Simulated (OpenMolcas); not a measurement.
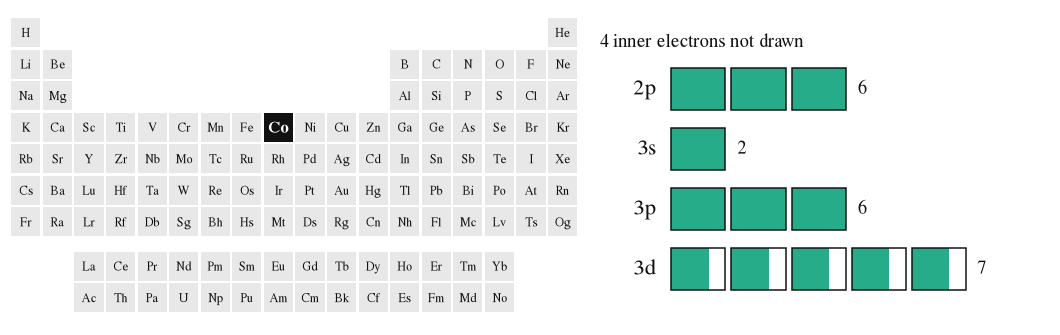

**Figure 1.** Left, the place of cobalt in the periodic table; right, the outer shells of the leading configuration of the lowest level: a box for each of the 2l + 1 orbitals, shaded by the share of the shell that is filled, with the electron count at the right.

Multiconfigurational calculation: Co²⁺ (part 1 of 2)

Co²⁺, among 4 point charges of −2.5 e at 1.61 Å, square (D4h), whose field is part of the energies. Computed at this level: state-averaged CASSCF, active space 7 electrons in the shell 3d, basis ANO-RCC-VDZP, DKH2 scalar Hamiltonian, spin-orbit coupling by RASSI with atomic mean-field integrals (OpenMolcas).

### Input
```
&GATEWAY
Coord
1

Co 0.0 0.0 0.0
Basis=ANO-RCC-VDZP
Group=XYZ
NoMove
AngMom=0.0 0.0 0.0
AMFI
XField
2 Angstrom 0
1.610000 0.000000 0.000000 -2.500000
0.000000 1.610000 0.000000 -2.500000
&SEWARD
&RASSCF
FileOrb=start.orb
Symmetry=1
Spin=4
nActEl=7 0 0
Inactive=3 6
Ras2=5 0
CIRoot=10 10 1
SDav=10
CIMx=300
Iter=120 100
PrWF=0.3
OrbListing=Nothing
MaxOrb=0
SupSym
1
10 4 5 6 7 8 11 12 13 14 15
0
>>> COPY $Project.JobIph JOB001
&RASSCF
FileOrb=start.orb
Symmetry=1
Spin=2
nActEl=7 0 0
Inactive=3 6
Ras2=5 0
CIRoot=40 40 1
SDav=40
CIMx=300
Iter=120 100
PrWF=0.3
OrbListing=Nothing
MaxOrb=0
SupSym
1
10 4 5 6 7 8 11 12 13 14 15
0
>>> COPY $Project.JobIph JOB002
&RASSI
NrOfJobIphs=2 10 40
1 2 3 4 5 6 7 8 9 10
1 2 3 4 5 6 7 8 9 10 11 12 13 14 15 16 17 18 19 20 21 22 23 24 25 26 27
28 29 30 31 32 33 34 35 36 37 38 39 40
IphNames
JOB001
JOB002
EJob
SpinOrbit
DIPRint=1.0
SOCoupling=1000.0
Subsets=2
Property=9
'ANGMOM' 1 'ANGMOM' 2 'ANGMOM' 3 'MLTPL  1' 1 'MLTPL  1' 2 'MLTPL  1' 3
'AMFI' 1 'AMFI' 2 'AMFI' 3
SOProperty=3
'ANGMOM' 1 'ANGMOM' 2 'ANGMOM' 3
```

The file start.orb holds starting orbitals from an earlier step. A driver script formed the levels outside the program, from RASSI's spin-orbit matrix and the active-space energies, averaged over the components of each term or state.

Run as:
```bash
OMP_NUM_THREADS=1 MOLCAS_MEM=1689 MOLCAS_PROJECT=a pymolcas a.inp > a.log  # once for each step of the input, in one work folder
```

### Output (extracts)
```
--- SEWARD ---
Basis set label: CO.ANO-RCC...5S4P2D1F.

      Electronic valence basis set:
      ------------------
      Associated Effective Charge  27.000000 au
      Associated Actual Charge     27.000000 au
      Nuclear Model: Point charge

      Shell  nPrim  nBasis  Cartesian Spherical Contaminant
         s      21       5        X
         p      15       4        X
         d      10       2                 X
         f       6       1                 X
                  Relativistic Douglas-Kroll-Hess integrals:
                    - DKH order of Hamiltonian: 2
                    - DKH order of Properties : 0
                  Atomic mean-field integrals
--- RASSCF ---
Wave function specifications:
      -----------------------------

      Number of closed shell electrons          18
      Number of electrons in active shells       7
      Max number of holes in RAS1 space          0
      Max nr of electrons in RAS3 space          0
      Number of inactive orbitals                9
      Number of active orbitals                  5
      Number of secondary orbitals              20
      Spin quantum number                      1.5
      State symmetry                             1
Orbital specifications:
      -----------------------

      Symmetry species                           1   2
                                                ag  au
      Frozen orbitals                            0   0
      Inactive orbitals                          3   6
      Active orbitals                            5   0
      RAS1 orbitals                              0   0
      RAS2 orbitals                              5   0
      RAS3 orbitals                              0   0
      Secondary orbitals                         7  13
      Deleted orbitals                           0   0
      Number of basis functions                 15  19
      Number of CSFs                            10
      Number of root(s) required                10
      Iter CI   SX   CI       RASSCF       Energy    max ROT     max BLB   max BLB  Level Ln srch  Step   QN
          iter iter root      energy       change     param      element    value   shift minimum  type update
 Nr of preliminary CI iterations:   1
      Total energies have been shifted. Add                -1000.00 au
        1   1    7    0  -397.54817116    0.00E+00  -1.44E-01*   8  15 1  3.86E-01*  0.00   0.00    SX    NO
        2   1    7    0  -397.59154250   -4.34E-02*  8.33E-02    6  12 2  2.09E-01*  0.00   0.00    SX    NO
        3   1    7    0  -397.59188199   -3.39E-04* -6.99E-02    5  11 2 -1.92E-01*  0.00   0.00    SX    NO
        4   1    7    0  -397.59547905   -3.60E-03*  7.21E-02    6  12 2  1.86E-01*  0.00   0.00    SX    NO
        5   1    7    0  -397.59370059    1.78E-03* -2.30E-02    5  11 2 -1.85E-01*  0.00   0.50    LS   YES
        6   1    7    0  -397.62007023   -2.64E-02* -2.41E-02    5  11 2 -6.60E-02*  0.00   1.58    SX   YES
        7   1    7    0  -397.62145855   -1.39E-03*  2.06E-02    6  12 2  5.63E-02*  0.00   0.55    SX   YES
        8   1    7    0  -397.62209093   -6.32E-04* -1.79E-02    5  11 2 -4.81E-02*  0.00   0.53    SX   YES
        9   1    7    0  -397.62257241   -4.81E-04*  1.60E-02    6  12 2  4.27E-02*  0.00   0.53    SX   YES
       10   1    6    0  -397.62283617   -2.64E-04* -1.46E-02    5  11 2 -3.86E-02*  0.00   0.52    SX   YES
        ...
       58   1    6    0  -397.62398245    1.03E-08* -4.02E-03    5  11 2 -1.45E-02*  0.00   0.50    SX   YES
       59   1    6    0  -397.62413745   -1.55E-04*  1.16E-03    6  12 2  5.90E-03*  0.00   0.71    QN   YES
       60   1    4    0  -397.62416804   -3.06E-05* -1.12E-06    6  12 2  1.41E-05   0.00   1.00    QN   YES
       61   1    3    0  -397.62416804   -5.98E-11  -2.76E-07    6  12 2  1.60E-06   0.00   1.14    QN   YES
      Convergence after 61 iterations
       62   1    3    0  -397.62416804   -1.82E-12  -2.76E-07    4  11 1  4.90E-08   0.00   1.14    QN   YES
      Natural orbitals and occupation numbers for root  1
      sym 1:   1.011855   1.988145   1.000000   1.988145   1.011855
      Natural orbitals and occupation numbers for root  2
      sym 1:   1.960987   1.960987   1.039013   1.039013   1.000000
      Natural orbitals and occupation numbers for root  3
      sym 1:   1.039013   1.039013   1.960987   1.960987   1.000000
::    RASSCF root number  1 Total energy:  -1397.73213247
::    RASSCF root number  2 Total energy:  -1397.71311042
::    RASSCF root number  3 Total energy:  -1397.71311042
::    RASSCF root number  4 Total energy:  -1397.65643970
::    RASSCF root number  5 Total energy:  -1397.63768506
::    RASSCF root number  6 Total energy:  -1397.63768506
::    RASSCF root number  7 Total energy:  -1397.59581451
::    RASSCF root number  8 Total energy:  -1397.56460637
::    RASSCF root number  9 Total energy:  -1397.56460637
::    RASSCF root number 10 Total energy:  -1397.42649007
--- RASSCF ---
Wave function specifications:
      -----------------------------

      Number of closed shell electrons          18
      Number of electrons in active shells       7
      Max number of holes in RAS1 space          0
      Max nr of electrons in RAS3 space          0
      Number of inactive orbitals                9
      Number of active orbitals                  5
      Number of secondary orbitals              20
      Spin quantum number                      0.5
      State symmetry                             1
Orbital specifications:
      -----------------------

      Symmetry species                           1   2
                                                ag  au
      Frozen orbitals                            0   0
      Inactive orbitals                          3   6
      Active orbitals                            5   0
      RAS1 orbitals                              0   0
      RAS2 orbitals                              5   0
      RAS3 orbitals                              0   0
      Secondary orbitals                         7  13
      Deleted orbitals                           0   0
      Number of basis functions                 15  19
      Number of CSFs                            40
      Number of root(s) required                40
      Iter CI   SX   CI       RASSCF       Energy    max ROT     max BLB   max BLB  Level Ln srch  Step   QN
          iter iter root      energy       change     param      element    value   shift minimum  type update
 Nr of preliminary CI iterations:   1
      Total energies have been shifted. Add                -1000.00 au
        1   1    4    0  -397.50411807    0.00E+00   6.93E-03    8  15 1 -1.75E-02*  0.00   0.00    SX    NO
        2   1    6    0  -397.50423053   -1.12E-04* -4.93E-03    4  12 2 -1.89E-02*  0.00   0.00    SX    NO
        3   1    6    0  -397.50420867    2.19E-05*  5.25E-03    6  10 2  1.70E-02*  0.00   0.00    SX    NO
        4   1    6    0  -397.50417597    3.27E-05*  5.54E-03    4  12 2 -1.84E-02*  0.00   0.00    SX    NO
        5   1    6    0  -397.50414465    3.13E-05* -3.99E-03    4  12 2  1.93E-02*  0.00   0.49    SX   YES
        6   1    6    0  -397.50442290   -2.78E-04* -1.15E-03    4  12 2 -7.86E-03*  0.00   0.71    QN   YES
        7   1    4    0  -397.50447844   -5.55E-05* -1.45E-05    6  10 2 -7.60E-05   0.00   1.01    QN   YES
        8   1    3    0  -397.50447845   -7.37E-09  -1.93E-07    4  12 2  2.32E-06   0.00   1.00    QN   YES
      Convergence after  8 iterations
        9   1    3    0  -397.50447845   -1.14E-12  -1.93E-07    4  12 2  3.77E-07   0.00   1.00    QN   YES
      Natural orbitals and occupation numbers for root  1
      sym 1:   0.079916   1.982048   1.949123   1.982048   1.006864
      Natural orbitals and occupation numbers for root  2
      sym 1:   0.187730   1.904701   1.930208   1.904701   1.072661
      Natural orbitals and occupation numbers for root  3
      sym 1:   0.114585   1.054265   1.916662   1.936169   1.978319
::    RASSCF root number  1 Total energy:  -1397.67441003
::    RASSCF root number  2 Total energy:  -1397.67107013
::    RASSCF root number  3 Total energy:  -1397.66289717
::    RASSCF root number  4 Total energy:  -1397.66289717
::    RASSCF root number  5 Total energy:  -1397.64229815
::    RASSCF root number  6 Total energy:  -1397.63852021
::    RASSCF root number  7 Total energy:  -1397.62692623
::    RASSCF root number  8 Total energy:  -1397.62692623
::    RASSCF root number  9 Total energy:  -1397.60665700
::    RASSCF root number 10 Total energy:  -1397.60337702
::    RASSCF root number 11 Total energy:  -1397.60337702
::    RASSCF root number 12 Total energy:  -1397.57808234
::    RASSCF root number 13 Total energy:  -1397.56732165
::    RASSCF root number 14 Total energy:  -1397.56732165
::    RASSCF root number 15 Total energy:  -1397.55512725
::    RASSCF root number 16 Total energy:  -1397.55166587
::    RASSCF root number 17 Total energy:  -1397.54988791
::    RASSCF root number 18 Total energy:  -1397.54481949
::    RASSCF root number 19 Total energy:  -1397.54481949
::    RASSCF root number 20 Total energy:  -1397.54391476
::    RASSCF root number 21 Total energy:  -1397.51221288
::    RASSCF root number 22 Total energy:  -1397.51221288
::    RASSCF root number 23 Total energy:  -1397.50248224
::    RASSCF root number 24 Total energy:  -1397.49945254
::    RASSCF root number 25 Total energy:  -1397.48938668
::    RASSCF root number 26 Total energy:  -1397.48925012
::    RASSCF root number 27 Total energy:  -1397.48925012
::    RASSCF root number 28 Total energy:  -1397.48810102
::    RASSCF root number 29 Total energy:  -1397.44861109
::    RASSCF root number 30 Total energy:  -1397.44861109
```

(Continued in part 2.) Outcome of the run: converged.

Cost: the OpenMolcas run behind this took 12 s of wall time on one thread (processor not recorded).
